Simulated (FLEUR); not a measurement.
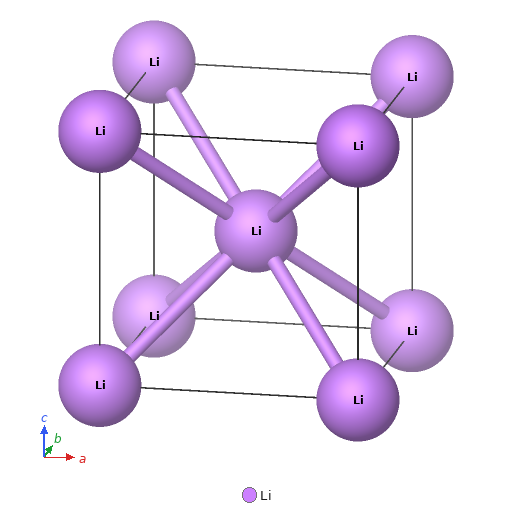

System: Li, space group Im-3m (No. 229). The picture shows the conventional cell.

The given structure:
```cif
data_structure
_symmetry_space_group_name_H-M 'P 1'
_symmetry_Int_Tables_number 1
_cell_length_a 3.0391
_cell_length_b 3.0391
_cell_length_c 3.0391
_cell_angle_alpha 109.471
_cell_angle_beta 109.471
_cell_angle_gamma 109.471
_cell_volume 21.61
loop_
_atom_site_label
_atom_site_type_symbol
_atom_site_fract_x
_atom_site_fract_y
_atom_site_fract_z
_atom_site_occupancy
Li1 Li 0.00000 0.00000 0.00000 1
```

How it was computed, with FLEUR MaX-R8.1 (later development tree): all-electron LAPW DFT, no spin polarisation; energies at scaled volumes of the given cell, shape and fractions fixed, counted from the fit's minimum, third-order Birch-Murnaghan fit. Level: RPBE.

- k mesh: 11×11×11
- occupations: Fermi–Dirac
- smearing width: 0.05 eV
- potentials: all electron
- program settings: basis FLAPW, kmax 4.1 1/bohr

Predict the energy against volume. The volume takes the values 20.31, 20.74, 21.61, 22.47, 22.91 Å³/atom.

A third-order Birch–Murnaghan fit gives V0 = 21.07 Å³/atom, B0 = 13.3 GPa and B′ = 3.3. The energy is 1.17 meV/atom at volume 20.31 Å³/atom and 5.91 meV/atom at 22.91 Å³/atom; the lowest computed point is at volume 20.74 Å³/atom (0.21 meV/atom), and no other minimum shows.

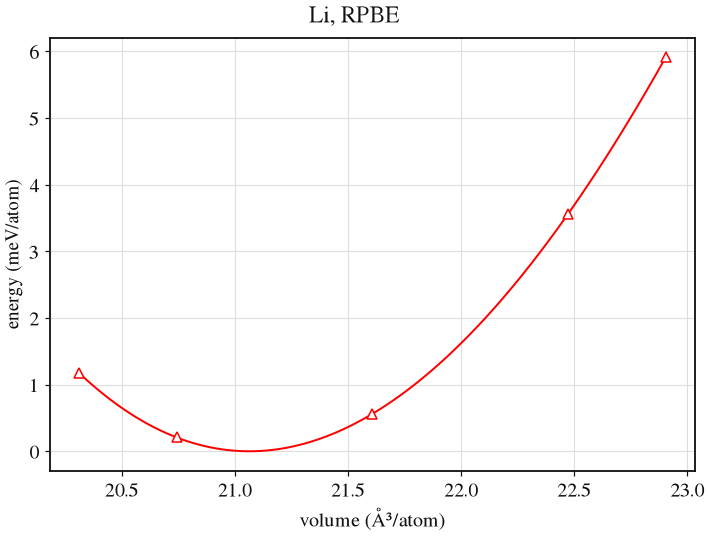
